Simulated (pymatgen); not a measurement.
# Site occupancy in a powder pattern: Pd for Ni in PrNi₃

PrNi₃ in the trigonal space group R3̄m; a = 5.020 Å and c = 24.623 Å (computed by DFT). Kinematic patterns for neutrons of 1 Å, with 40 % of the Ni atoms replaced at random by Pd. Each pattern is scaled to its strongest line.

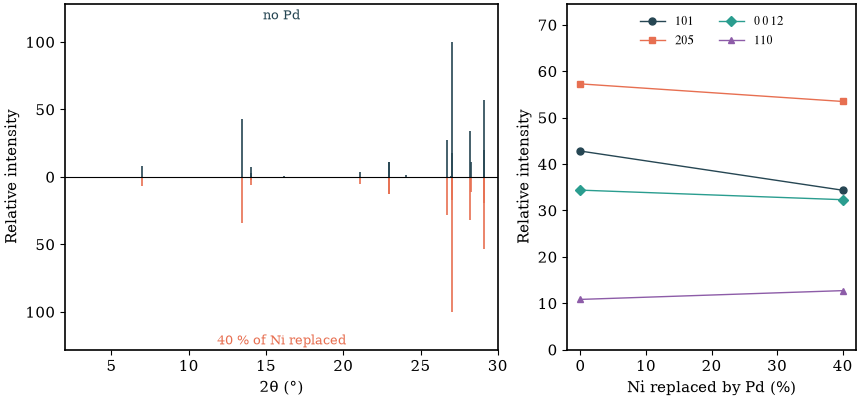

(101) at 13.41° changes most, from 43 % of the strongest line to 34 %. The cell was kept fixed, so the lines stay where they are; in a real solid solution the lattice constants would change too and shift them. The run says nothing on whether this crystal structure is the stable one.

Wall times of the underlying runs (pymatgen, neutron powder pattern, PrNi3): 2 runs, 1.1 s each, on 1 thread of AMD EPYC 9R45 (Zen 5), shared host.
